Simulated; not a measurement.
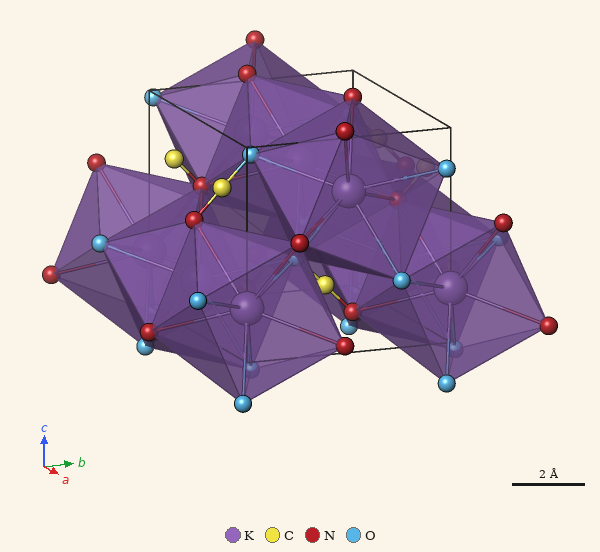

Figure 1. The structure (polyhedral view of the cell 2 times as large as that of the calculation, set on its symmetry axes, seen slightly off an axis; polyhedra are completed across the faces of the cell).

## Single-point calculation, with input and output: KCNO

KCNO (8 atoms in the cell), computed with DFT PBE, scalar-relativistic, plane waves, PAW, no spin polarisation.

The structure derives from a Materials Project entry. Figures and captions count atoms from 1; the log counts them from 0 in places.

**Input**
```yaml
crystal:
  lattice:
    - [-3.578679, 3.072944, 3.087969]
    - [3.578679, -3.072944, 3.087969]
    - [3.578679, 3.072944, -3.087969]
  atoms:
    - { symbol: K, position: [0.252622, 0.252622, 0.0] }
    - { symbol: K, position: [0.252622, 0.752622, 0.5] }
    - { symbol: C, position: [0.745627, 0.498533, 0.747094] }
    - { symbol: C, position: [0.751439, 0.998533, 0.252906] }
    - { symbol: "N", position: [0.470837, 0.3599125, 0.6109245] }
    - { symbol: "N", position: [0.748988, 0.8599125, 0.3890755] }
    - { symbol: O, position: [0.028441, 0.638933, 0.889508] }
    - { symbol: O, position: [0.749425, 0.138933, 0.110492] }
basis:
  ecutwfc: 420
  fft_grid_basis: typed
kpoints:
  mp_grid: { grid: [6, 6, 6] }
hamiltonian:
  xc: pbe
scf:
  occupations: { method: gaussian, width: 0.05 }
  n_extra_bands: 8
output:
  forces: true
  stress: false
  eigenvalues: true
  bader: false
  write_density: false
  volumetric_format: npy
  band_densities:
    - { e_range: [-2.95, -2.34] }
    - { e_range: [2.34, 2.95] }
    - { e_range: [-3.34, -2.32] }
    - { e_range: [-5.2, -4.93] }
    - { e_range: [-7.11, -6.15] }
    - { e_range: [-8.62, -8.31] }
  dos:
    e_range: [-30, 8]
    de: 0.02
    method: { smearing: { sigma: 0.03, scheme: gaussian } }
    projected: { site_lists: { C: [C], K: [K], "N": ["N"], O: [O] } }
checkpoint:
  read: start.run
  write: ck
  compress: false
  write_wavefunctions: false
  write_every: 100000
```

Launched with:
```bash
dft run input.yaml --threads 2 --pin off --max-ram 4096MiB --backend cpu --events-out ev --progress --plain --runs-dir out
```

**Output**
```
scf.n_extra_bands = 8 over 24 filled bands (N_el = 48.0): the run solves 32 bands
Engine: dft, aarch64-unknown-linux-gnu
Pseudopotentials: kind: paw
Pseudopotential: K, paw, valence charge 9, recommended cutoff 420 eV (normal), K.paw
Pseudopotential: C, paw, valence charge 4, recommended cutoff 420 eV (normal), C.paw
Pseudopotential: N, paw, valence charge 5, recommended cutoff 420 eV (normal), N.paw
Pseudopotential: O, paw, valence charge 6, recommended cutoff 420 eV (normal), O.paw
Functional definition: PBE
  parameter kappa = 0.804
  parameter beta = 0.06672455060314922
  exchange = pbe_x(kappa = kappa, mu = beta*pi^2/3)
  correlation = pbe_c(beta = beta)
Crystal: 8 atoms, lattice volume = 135.835 Å³
Basis set: ecut = 420 eV, 2655 PW (Γ), exchange–correlation on 80×80×80 points (8 copies of the dense FFT grid, shifted against one another)
Bands: 32, of which v1, the nominal top of the filled ones, is band 24 counted from 1 (23 counted from 0)
Symmetry: 4 space group operations
Space group: Ima2 (ITA 46), of the structure as read, at distance tolerance 5.1e-5 Å
k-points: 46 of 216 (time reversal used)
Non-local potential: K, projectors of the file, l = 0: 3, l = 1: 2, l = 2: 2
Non-local potential: C, projectors of the file, l = 0: 2, l = 1: 2, l = 2: 1
Non-local potential: N, projectors of the file, l = 0: 2, l = 1: 2, l = 2: 1
Non-local potential: O, projectors of the file, l = 0: 2, l = 1: 2, l = 2: 1
PAW form: soft (Blöchl's): semilocal exchange-correlation on the pseudo side does not see the compensation charge
PAW one-centre angular grid: K, 110 points (default); XC on 64 Gauss nodes
PAW one-centre angular grid: C, 110 points (default); XC on 64 Gauss nodes
PAW one-centre angular grid: N, 110 points (default); XC on 64 Gauss nodes
PAW one-centre angular grid: O, 110 points (default); XC on 64 Gauss nodes
Initial density: read from a saved state, or passed on in memory by an earlier SCF of this step, an earlier step, the calling program or the single point that the run made first
Stability of the state it starts from, as read at its close in the unpolarized treatment: not read negative (Ritz values of 1 − χ₀K, real part plus size of imaginary part, from 1.0 to 1.3, by its mixing steps under the symmetry group of the SCF that read it)
Initial wavefunctions: pseudopotential atomic-orbital guess
Functional: x = pbe(κ = 0.804, μ = 0.2195149727645171), c = pbe(β = 0.06672455060314922)
iter 1 solved again at ethr=7.05e-8 eV; its pass at ethr=3.10e-3 eV (dr2=3.38e-5 eV) is discarded
SCF iter   1: F=—  HF=-5483.258399 eV  |F-HF|=—  |Δ(HF+E_count)|=         —  Δρ=7.25e-6  dr2=3.66e-8  ethr=7.05e-8  ⟨swp⟩=4.0  Hψ=11979  notcnv=0
preconditioner: auto → Resta (q_TF=auto, 2.294 Å⁻¹)  ε∞=2.9  [insulator: Δε(μ)=4.692 eV  Ē_g=15.416 eV  σ=0.050 eV  W_gap=1.00  n_scr=26 (ndim 8)  ℏωp=21.1 eV  f_vac=0.081  D(μ)=0.00/eV (n_scr^D=0)  ε∞_Penn≈2.9]
SCF iter   2: F=-5483.258399 eV  HF=-5483.258399 eV  |F-HF|=3.96e-8  |Δ(HF+E_count)|=   8.39e-8  Δρ=4.13e-6  dr2=1.55e-8  ethr=7.63e-11  ⟨swp⟩=9.4  Hψ=6784  notcnv=0
SCF 1 converged in 2 iterations: F = -5483.258399 eV  dr2 = 1.55e-8
  greatest PAW one-centre occupation: 0.987 electrons in one spin orbital (limit 2), on the K atom at site 1 (counted from 0), in its partial waves of l = 0
SCF converged after 2 iterations
Free energy (F): -5483.258399 eV
Harris-Foulkes:  -5483.258399 eV  (|F-HF|=3.96e-8)
Internal energy: -5483.258399 eV  (E = F + TS)
E sigma→0 (E₀):  -5483.258399 eV
Fermi energy:    4.201633 eV
--- Per-component energies (eV) ---
  E_band       = -374.336971
  E_kinetic    = 1293.302033
  E_local      = -2905.815101  (includes V_loc(G=0)·N_el)
  E_nonlocal   = 271.009667
  E_hartree    = 966.011583
  E_xc         = -629.992288
  E_vxc        = -783.541841  (∫ρ·V_xc dr)
  E_paw        = -2333.312535  (= ΣΔE_a)
  E_vpaw       = -181.319203  (= ΣTr[D̂ρ^β])
  E_aug_tail   = 0.005096  (compensation charges beyond the density's cutoff)
  E_ewald      = -2144.466855
  E_smearing   = -0.000000  (= −TS)
  E_closure    = 0.000000  (closes the sum)
  Σ components = -5483.258399   (vs F -5483.258399, Δ=0.00e0)
--- Forces (eV/Å), atoms counted from 1 ---
  atom   1  K     -0.00000000     0.00000000     0.02850158
  atom   2  K      0.00000000     0.00000000     0.02850158
  atom   3  C     -0.00000000     0.16444302     0.06650242
  atom   4  C      0.00000000    -0.16444302     0.06650242
  atom   5  N      0.00000000     0.09931100     0.14529900
  atom   6  N      0.00000000    -0.09931100     0.14529900
  atom   7  O      0.00000000    -0.29014631    -0.24034906
  atom   8  O     -0.00000000     0.29014631    -0.24034906
  max |Σ_I F_I| component: 9.21e-5 eV/Å
--- Band table (eV; the first three rows and the last of 46) ---
  k-point 0: bands = ["-25.9906", "-25.9410", "-18.5054", "-18.4141", "-13.7779", "-13.6933", "-9.7240", "-9.4794", "-9.4724", "-9.4511", "-9.4489", "-9.2984", "-4.3915", "-4.2843", "-2.6061", "-2.4170", "-2.4047", "-2.0359", "-0.9063", "-0.8801", "1.2996", "1.3918", "1.5048", "1.7675", "6.5476", "8.9730", "9.2091", "9.2676", "9.3501", "9.6314", "10.3200", "11.3811"]
  k-point 1: bands = ["-25.9871", "-25.9441", "-18.5029", "-18.4183", "-13.7831", "-13.6934", "-9.6957", "-9.4822", "-9.4725", "-9.4511", "-9.4435", "-9.3237", "-4.3825", "-4.2798", "-2.5691", "-2.4163", "-2.3668", "-2.0948", "-0.9251", "-0.8728", "1.2830", "1.4127", "1.4941", "1.7383", "6.8507", "8.8110", "8.9291", "9.2335", "9.4882", "9.7430", "10.4999", "11.0935"]
  k-point 2: bands = ["-25.9776", "-25.9529", "-18.4962", "-18.4286", "-13.7933", "-13.6938", "-9.6207", "-9.4858", "-9.4670", "-9.4546", "-9.4421", "-9.3873", "-4.3606", "-4.2683", "-2.4895", "-2.4022", "-2.3199", "-2.2156", "-0.9415", "-0.8662", "1.2674", "1.4442", "1.5098", "1.6402", "7.6556", "8.5903", "8.7074", "9.1147", "9.2868", "9.9656", "10.3374", "11.0347"]
  k-point 45: bands = ["-25.9802", "-25.9485", "-18.4853", "-18.4457", "-13.7655", "-13.7518", "-9.7121", "-9.5050", "-9.4968", "-9.4059", "-9.3959", "-9.2743", "-4.3225", "-4.1424", "-2.8768", "-2.4387", "-2.3996", "-1.9750", "-0.8507", "-0.7602", "0.8917", "1.5072", "1.6432", "1.8557", "7.9760", "8.4096", "8.6614", "8.6616", "8.7484", "9.7459", "10.1587", "10.3421"]
--- Band densities, each state counted as filled ---
  window                                       electrons  max residual (eV)  cut levels
  e_range: [-2.95, -2.34]                       7.268519             2.3e-6           0
  e_range: [2.34, 2.95]                         0.138889             4.5e-4           0
  e_range: [-3.34, -2.32]                       8.000000             2.3e-6           0
  e_range: [-5.2, -4.93]                        4.000000             2.2e-6           0
  e_range: [-7.11, -6.15]                       8.000000             9.6e-7           0
  e_range: [-8.62, -8.31]                       4.000000             2.3e-6           0
```

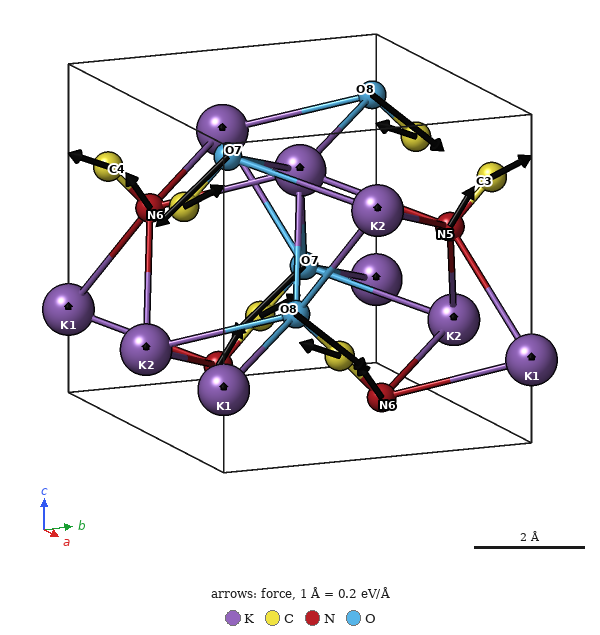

Figure 2. Forces on the atoms as black arrows (ball-and-stick view of the cell 2 times as large as that of the calculation, set on its symmetry axes, seen slightly off an axis; atoms are numbered from 1 in the order of the input). The largest act on O7, O8 (0.38 eV/Å); C3, C4 (0.18 eV/Å); N5, N6 (0.18 eV/Å). The geometry is not a stationary point of this energy.

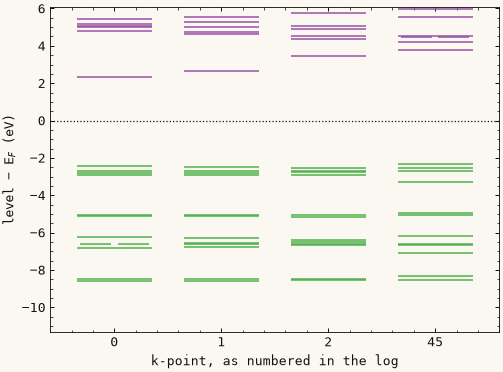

Figure 3. Kohn–Sham levels near the Fermi level (dotted) at the few k-points that the log prints; levels within 0.02 eV of each other stand side by side. Among these points the highest filled and lowest empty levels are 4.69 eV apart, which is the gap on the mesh.

**Summary**

```tsv
quantity	value
outcome	converged
space group (tolerance 0.01 Å)	Ima2 (46)
electrons treated	48
free energy	−5483.2584 eV
Fermi energy	4.202 eV
gap on the k-point mesh	4.69 eV
largest force (length of the vector)	0.377 eV/Å
hardware	2 threads of Arm Neoverse V2, 24 GiB of memory available, shared host
wall time	7 s (CPU time 14 s)
peak memory	0.45 GiB
```
